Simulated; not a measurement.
# Relaxation around an F interstitial in CaF₂

An F interstitial in CaF₂, a crystal with space group Fm3̄m: charge state −1, in a supercell of 82 atoms. The atoms were relaxed with PBEsol.

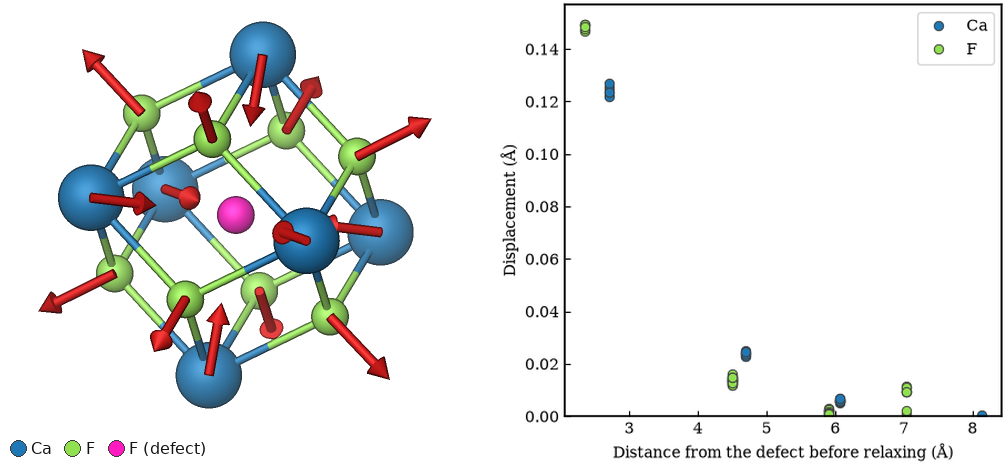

Left: the surroundings of the defect before relaxing, with arrows 10 times as long as the displacements. Right: how far each other atom moves.

The nearest neighbours of the F atom are eight F. Their distance from it grows from 2.35 to 2.50 Å on average. Six Ca from farther out come as near as that, 2.58–2.59 Å away. The largest displacement of another atom is 0.15 Å; beyond 5.7 Å, half the shortest distance between a defect and its periodic image, no atom moves by more than 0.02 Å.

Cost of the run (relaxation of atoms, PBEsol, Ca27F55, 82 atoms, charge -1, k-mesh 1×1×1, cutoff 420 eV): 1.7 min of wall time on 4 threads of Arm Neoverse V1, shared host.
